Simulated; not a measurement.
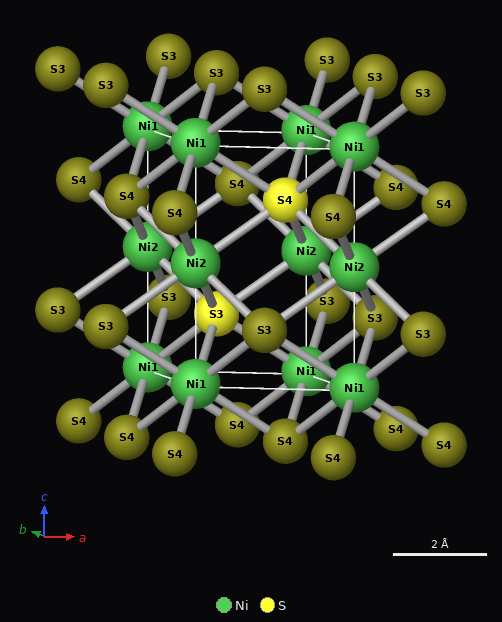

**Figure 1.** The structure (ball-and-stick view of the cell of the calculation, seen slightly off an axis; neighbours outside the cell are drawn fainter; atoms are numbered from 1 in the order of the input).

**Two runs on NiS**

System: NiS (4 atoms in the cell).
Method of the first run: DFT PBEsol, scalar-relativistic, plane waves, PAW, spin-polarised.

The structure derives from an entry of the Crystallography Open Database. Text and figures count atoms from 1; the logs count them from 0 in places.

The input, the first run:
```yaml
crystal:
  lattice:
    - [3.536666664, 0.0, 0.0]
    - [-1.768333332, 3.0628431757, 0.0]
    - [0.0, 0.0, 5.2683396136]
  atoms:
    - { symbol: Ni, position: [0.0, 0.0, 0.0124034915], spin: 0.333 }
    - { symbol: Ni, position: [0.0, 0.0, 0.5124034915], spin: 0.333 }
    - { symbol: S, position: [0.3333333333, 0.6666666667, 0.2625965085] }
    - { symbol: S, position: [0.6666666667, 0.3333333333, 0.7625965085] }
basis:
  ecutwfc: 520.0
kpoints:
  mp_grid: { grid: [15, 15, 10] }
hamiltonian:
  xc: pbesol
  pseudopotentials: { kind: paw }
scf:
  occupations: { method: gaussian, width: 0.15 }
  lower_state_search: "off"
output:
  forces: true
  stress: true
  eigenvalues: true
  populations: true
magnetization:
  spin_polarized: true
  initial_magnetization: 0.6667
  spin_locking: { lock_magnetization: hard }
```

Command:
```bash
dft run input.yaml --threads 4 --pin off --max-ram 8192MiB --backend cpu --events-out ev --progress --plain --runs-dir out
```

Hardware: 4 threads of Arm Neoverse N1, 98 GiB of memory available, shared host.

Output, shortened to warnings, some set-up lines, iterations and results (the first run):
```
Warning: output.stress: scf.convergence.dr2_threshold = 1e-7 eV (the SCF's general default) is looser than the 4e-10 eV advised for a printed stress (1e-10 eV for each atom of the cell: 4). What an SCF threshold leaves in a stress goes as its square root, and in the free energy as the threshold itself, and one threshold admits the most on a small cell: of the crystals measured, under no hybrid …
Basis set: ecut = 520 eV, 1555 PW (Γ), exchange–correlation on 54×54×80 points (8 copies of the dense FFT grid, shifted against one another)
Symmetry: 12 space group operations
k-points: 162 of 2250 (time reversal used)
Initial density: superposition of atomic densities (chi_scale 0.1, normalization cell)
[...]
SCF iter   1: F=—  HF=-13382.234097 eV  |F-HF|=—  |Δ(HF+E_count)|=         —  Δρ=8.45e-2 (↑6.48e-2 ↓8.45e-2)  dr2=1.06e1  dr2_m=5.49e-2  M=0.667 μB ∫|m|=0.667 μB  β_m=0.30  …
SCF iter   2: F=—  HF=-13381.255153 eV  |F-HF|=—  |Δ(HF+E_count)|=   9.79e-1  Δρ=2.55e-2 (↑2.31e-2 ↓2.55e-2)  dr2=4.47e-1  dr2_m=5.97e-3  M=0.667 μB ∫|m|=0.667 μB  β_m=0.28  …
SCF iter   3: F=—  HF=-13381.073015 eV  |F-HF|=—  |Δ(HF+E_count)|=   1.82e-1  Δρ=1.78e-2 (↑1.23e-2 ↓1.78e-2)  dr2=4.68e-1  dr2_m=5.56e-3  M=0.667 μB ∫|m|=0.667 μB  β_m=0.46  …
SCF iter   4: F=—  HF=-13380.957358 eV  |F-HF|=—  |Δ(HF+E_count)|=   1.16e-1  Δρ=7.09e-3 (↑5.82e-3 ↓7.09e-3)  dr2=6.37e-2  dr2_m=7.30e-4  M=0.667 μB ∫|m|=0.667 μB  β_m=0.73  …
SCF iter   5: F=—  HF=-13380.938291 eV  |F-HF|=—  |Δ(HF+E_count)|=   1.91e-2  Δρ=3.06e-3 (↑2.27e-3 ↓3.06e-3)  dr2=1.44e-2  dr2_m=1.62e-4  M=0.667 μB ∫|m|=0.667 μB  β_m=0.69  …
SCF iter   6: F=—  HF=-13380.934350 eV  |F-HF|=—  |Δ(HF+E_count)|=   3.94e-3  Δρ=1.14e-3 (↑9.94e-4 ↓1.14e-3)  dr2=2.68e-3  dr2_m=1.79e-5  M=0.667 μB ∫|m|=0.667 μB  β_m=0.85  …
SCF iter   7: F=—  HF=-13380.934219 eV  |F-HF|=—  |Δ(HF+E_count)|=   1.31e-4  Δρ=4.28e-4 (↑3.95e-4 ↓4.28e-4)  dr2=2.98e-4  dr2_m=3.97e-7  M=0.667 μB ∫|m|=0.667 μB  β_m=0.92  …
SCF iter   8: F=—  HF=-13380.934217 eV  |F-HF|=—  |Δ(HF+E_count)|=   1.77e-6  Δρ=6.20e-5 (↑4.69e-5 ↓6.20e-5)  dr2=4.16e-6  dr2_m=9.91e-8  M=0.667 μB ∫|m|=0.667 μB  β_m=0.96  …
SCF iter   9: F=—  HF=-13380.934220 eV  |F-HF|=—  |Δ(HF+E_count)|=   2.54e-6  Δρ=1.29e-5 (↑1.29e-5 ↓1.20e-5)  dr2=2.39e-7  dr2_m=1.28e-9  M=0.667 μB ∫|m|=0.667 μB  β_m=0.98  …
SCF iter  10: F=-13380.934220 eV  HF=-13380.934220 eV  |F-HF|=6.66e-10  |Δ(HF+E_count)|=   7.64e-8  Δρ=1.92e-6 (↑1.58e-6 ↓1.92e-6)  dr2=6.06e-9  dr2_m=1.05e-10  M=0.667 μB …
SCF 1 converged in 10 iterations: F = -13380.934220 eV  dr2 = 6.06e-9
SCF converged after 10 iterations
Stability checked in part: among states of this total moment the steps that led to this state did not find it unstable. No probe was made; neither looks for a lower state of another moment (fixed_total_moment; see scf.lower_state_search)
Magnetization: 0.6667 μB (24.3333 up, 23.6667 down)
Absolute magnetization: 0.6669 μB (∫|ρ↑−ρ↓|, with the PAW one-centre terms)
Spin contamination: 0.0024 ħ² per cell (⟨S²⟩ above its minimum at these occupations)
Per-site moments (μB) at R_I (Å): [(0.25021974560262916, 1.0020755172045623), (0.2502197456026294, 1.0020755172045623), (0.06192932973248691, 1.0020755172045623), (0.06192932973248696, 1.0020755172045623)]
Free energy (F): -13380.934220 eV
Harris-Foulkes:  -13380.934220 eV  (|F-HF|=6.66e-10)
Internal energy: -13380.896277 eV  (E = F + TS)
E sigma→0 (E₀):  -13380.915249 eV
Entropy (-TS):   -0.037942 eV (-9.486 meV/atom)
Fermi energy:    11.861725 (↑ 11.955549, ↓ 11.767901) eV
--- Per-component energies (eV) ---
  E_band       = -735.593026
  E_kinetic    = 774.850099
  E_local      = -9166.692337  (includes V_loc(G=0)·N_el)
  E_nonlocal   = 1344.229565
  E_hartree    = 3888.569296
  E_xc         = -357.845004
  E_vxc        = -389.119827  (∫ρ·V_xc dr)
  E_paw        = -4368.551142  (= ΣΔE_a)
  E_vpaw       = -1075.998593  (= ΣTr[D̂ρ^β])
  E_aug_tail   = 0.000444  (compensation charges beyond the density's cutoff)
  E_ewald      = -5495.975674
  E_core_change = 0.518476  (= ΣΔE_core)
  E_smearing   = -0.037942  (= −TS)
  E_closure    = 0.000000  (closes the sum)
  Σ components = -13380.934220   (vs F -13380.934220, Δ=0.00e0)
--- Forces (eV/Å), atoms counted from 1 ---
  atom   1  Ni     0.00000000    -0.00000000     0.00142466
  atom   2  Ni     0.00000000     0.00000000     0.00142466
  atom   3  S      0.00000000     0.00000000    -0.00142457
  atom   4  S      0.00000000    -0.00000000    -0.00142457
  max |Σ_I F_I| component: 1.69e-7 eV/Å
--- Stress (GPa, compression-positive) ---
      -13.507908      -0.000000      -0.000000
       -0.000000     -13.507908      -0.000000
       -0.000000      -0.000000     -13.563538
  P = ⅓ Tr σ = -13.5265 GPa (-135.265 kbar)
--- Löwdin populations: 4 sites ---
  site symbol       q [e]    m [muB]
     0     Ni     17.3966     0.2339
     1     Ni     17.3966     0.2339
     2      S      6.3903     0.0991
     3      S      6.3903     0.0991
  spilling = 0.008877 (of n_electrons = 48.000000)
```

For the second run the input was changed thus:
```diff
-    - [3.536666664, 0.0, 0.0]
-    - [-1.768333332, 3.0628431757, 0.0]
-    - [0.0, 0.0, 5.2683396136]
+    - [3.4723753482, 0.0, 0.0]
+    - [-1.7361876741, 3.007165263, 0.0]
+    - [0.0, 0.0, 5.1725690709]
```

Predict how the results change.

The total moment is fixed by the input in the first run and the second run, so the state need not be the lowest. With the same functional and potentials, the second run lies 51.5 meV per atom lower. The pressure goes from −13.53 to −7.75 GPa. The volume per atom goes from 14.27 to 13.50 Å³. The cell is scaled evenly with the atoms at fixed fractional positions, so −ΔP/Δ ln V estimates the bulk modulus midway between the two volumes: about 100 GPa. The number of SCF iterations is the same. The plane waves at Γ go from 1555 to 1483.

Output, shortened to warnings, some set-up lines, iterations and results (the second run):
```
Warning: output.stress: scf.convergence.dr2_threshold = 1e-7 eV (the SCF's general default) is looser than the 4e-10 eV advised for a printed stress (1e-10 eV for each atom of the cell: 4). What an SCF threshold leaves in a stress goes as its square root, and in the free energy as the threshold itself, and one threshold admits the most on a small cell: of the crystals measured, under no hybrid …
Basis set: ecut = 520 eV, 1483 PW (Γ), exchange–correlation on 54×54×80 points (8 copies of the dense FFT grid, shifted against one another)
Symmetry: 12 space group operations
k-points: 162 of 2250 (time reversal used)
Initial density: superposition of atomic densities (chi_scale 0.1, normalization cell)
[...]
SCF iter   1: F=—  HF=-13382.349950 eV  |F-HF|=—  |Δ(HF+E_count)|=         —  Δρ=8.18e-2 (↑6.23e-2 ↓8.18e-2)  dr2=9.36e0  dr2_m=5.14e-2  M=0.667 μB ∫|m|=0.667 μB  β_m=0.30  …
SCF iter   2: F=—  HF=-13381.439350 eV  |F-HF|=—  |Δ(HF+E_count)|=   9.11e-1  Δρ=2.36e-2 (↑2.13e-2 ↓2.36e-2)  dr2=3.86e-1  dr2_m=6.87e-3  M=0.667 μB ∫|m|=0.667 μB  β_m=0.29  …
SCF iter   3: F=—  HF=-13381.281604 eV  |F-HF|=—  |Δ(HF+E_count)|=   1.58e-1  Δρ=1.80e-2 (↑1.24e-2 ↓1.80e-2)  dr2=4.70e-1  dr2_m=5.84e-3  M=0.667 μB ∫|m|=0.667 μB  β_m=0.46  …
SCF iter   4: F=—  HF=-13381.153456 eV  |F-HF|=—  |Δ(HF+E_count)|=   1.28e-1  Δρ=6.29e-3 (↑5.53e-3 ↓6.29e-3)  dr2=5.08e-2  dr2_m=3.70e-4  M=0.667 μB ∫|m|=0.667 μB  β_m=0.73  …
SCF iter   5: F=—  HF=-13381.143215 eV  |F-HF|=—  |Δ(HF+E_count)|=   1.02e-2  Δρ=2.61e-3 (↑1.95e-3 ↓2.61e-3)  dr2=1.16e-2  dr2_m=1.11e-4  M=0.667 μB ∫|m|=0.667 μB  β_m=0.70  …
SCF iter   6: F=—  HF=-13381.140374 eV  |F-HF|=—  |Δ(HF+E_count)|=   2.84e-3  Δρ=1.02e-3 (↑9.64e-4 ↓1.02e-3)  dr2=2.08e-3  dr2_m=9.58e-6  M=0.667 μB ∫|m|=0.667 μB  β_m=0.85  …
SCF iter   7: F=—  HF=-13381.140340 eV  |F-HF|=—  |Δ(HF+E_count)|=   3.39e-5  Δρ=3.57e-4 (↑3.47e-4 ↓3.57e-4)  dr2=1.97e-4  dr2_m=2.50e-7  M=0.667 μB ∫|m|=0.667 μB  β_m=0.93  …
SCF iter   8: F=—  HF=-13381.140338 eV  |F-HF|=—  |Δ(HF+E_count)|=   1.98e-6  Δρ=6.32e-5 (↑5.30e-5 ↓6.32e-5)  dr2=4.91e-6  dr2_m=4.97e-8  M=0.667 μB ∫|m|=0.667 μB  β_m=0.96  …
SCF iter   9: F=—  HF=-13381.140344 eV  |F-HF|=—  |Δ(HF+E_count)|=   6.29e-6  Δρ=7.72e-6 (↑7.57e-6 ↓7.72e-6)  dr2=9.34e-8  dr2_m=9.74e-10  M=0.667 μB ∫|m|=0.667 μB  β_m=0.98  …
SCF iter  10: F=-13381.140344 eV  HF=-13381.140344 eV  |F-HF|=4.02e-10  |Δ(HF+E_count)|=   6.06e-8  Δρ=1.53e-6 (↑1.53e-6 ↓1.48e-6)  dr2=4.63e-9  dr2_m=5.93e-11  M=0.667 μB …
SCF 1 converged in 10 iterations: F = -13381.140344 eV  dr2 = 4.63e-9
SCF converged after 10 iterations
Stability checked in part: among states of this total moment the steps that led to this state did not find it unstable. No probe was made; neither looks for a lower state of another moment (fixed_total_moment; see scf.lower_state_search)
Magnetization: 0.6667 μB (24.3334 up, 23.6667 down)
Absolute magnetization: 0.6668 μB (∫|ρ↑−ρ↓|, with the PAW one-centre terms)
Spin contamination: 0.0019 ħ² per cell (⟨S²⟩ above its minimum at these occupations)
Per-site moments (μB) at R_I (Å): [(0.2443334582665816, 0.9838592815119883), (0.24433345826658145, 0.9838592815119883), (0.06523709575409102, 0.9838592815119883), (0.06523709575409103, 0.9838592815119883)]
Free energy (F): -13381.140344 eV
Harris-Foulkes:  -13381.140344 eV  (|F-HF|=4.02e-10)
Internal energy: -13381.104454 eV  (E = F + TS)
E sigma→0 (E₀):  -13381.122399 eV
Entropy (-TS):   -0.035890 eV (-8.973 meV/atom)
Fermi energy:    12.901729 (↑ 13.012267, ↓ 12.791191) eV
--- Per-component energies (eV) ---
  E_band       = -695.532657
  E_kinetic    = 779.131442
  E_local      = -9005.325344  (includes V_loc(G=0)·N_el)
  E_nonlocal   = 1343.017718
  E_hartree    = 3826.790988
  E_xc         = -359.963041
  E_vxc        = -391.927651  (∫ρ·V_xc dr)
  E_paw        = -4367.541026  (= ΣΔE_a)
  E_vpaw       = -1074.013990  (= ΣTr[D̂ρ^β])
  E_aug_tail   = 0.000450  (compensation charges beyond the density's cutoff)
  E_ewald      = -5597.734117
  E_core_change = 0.518476  (= ΣΔE_core)
  E_smearing   = -0.035890  (= −TS)
  E_closure    = 0.000000  (closes the sum)
  Σ components = -13381.140344   (vs F -13381.140344, Δ=0.00e0)
--- Forces (eV/Å), atoms counted from 1 ---
  atom   1  Ni    -0.00000000    -0.00000000     0.00222222
  atom   2  Ni     0.00000000     0.00000000     0.00222222
  atom   3  S      0.00000000     0.00000000    -0.00222217
  atom   4  S     -0.00000000    -0.00000000    -0.00222217
  max |Σ_I F_I| component: 9.79e-8 eV/Å
--- Stress (GPa, compression-positive) ---
       -7.729136      -0.000000      -0.000000
       -0.000000      -7.729136      -0.000000
        0.000000       0.000000      -7.800090
  P = ⅓ Tr σ = -7.7528 GPa (-77.528 kbar)
--- Löwdin populations: 4 sites ---
  site symbol       q [e]    m [muB]
     0     Ni     17.4053     0.2264
     1     Ni     17.4053     0.2264
     2      S      6.3692     0.1062
     3      S      6.3692     0.1062
  spilling = 0.009394 (of n_electrons = 48.000000)
```

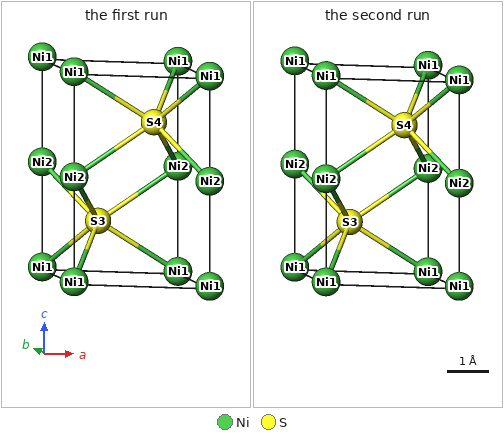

**Figure 2.** The two input geometries at one scale (ball-and-stick view of the cell of the calculation, seen slightly off an axis). No atom moves by more than 0.005 Å relative to the cell. The drawn cell changes as follows: a = b 3.537 → 3.472 Å (−1.8 %), c 5.268 → 5.173 Å (−1.8 %); the volume changes by −5.4 %. Among the contacts that change: Ni1–S3 2.430 → 2.386 Å.

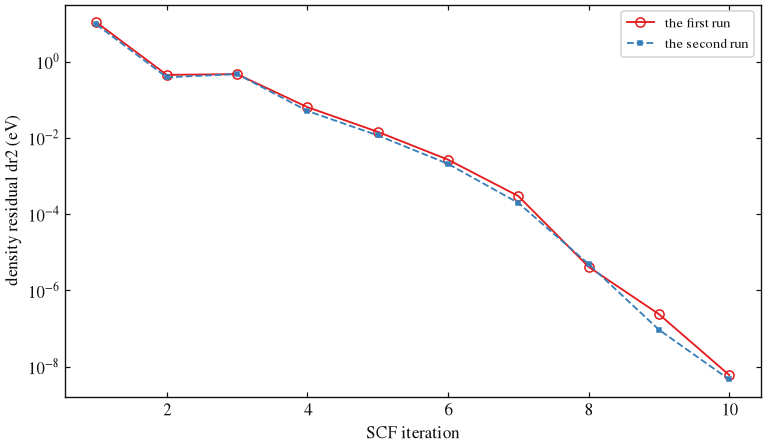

**Figure 3.** Convergence of the two runs: density residual dr2 against the SCF iteration. The first run takes 10 iterations in all, and the second run takes 10.

The two runs side by side:

```tsv
quantity	the first run	the second run
outcome	converged	converged
free energy per atom (eV)	−3345.2336	−3345.2851
energy per atom, smearing taken to zero (eV)	−3345.2288	−3345.2806
gap on the mesh (eV)	0.00	0.00
net moment of the cell (μB)	0.67	0.67
absolute moment of the cell (μB)	0.67	0.67
pressure (GPa)	−13.53	−7.75
volume per atom (Å³)	14.27	13.50
largest force (eV/Å)	0.001	0.002
SCF iterations	10	10
irreducible k-points	162	162
plane waves at Γ	1555	1483
wall time (shared host)	43 s	44 s
```

For both runs: Warnings: the SCF threshold is looser than advised for the printed stress. For the first run: The cell is under a tension of 13.5 GPa at this level, so it is not at its equilibrium volume. For the second run: The cell is under a tension of 7.8 GPa at this level, so it is not at its equilibrium volume.
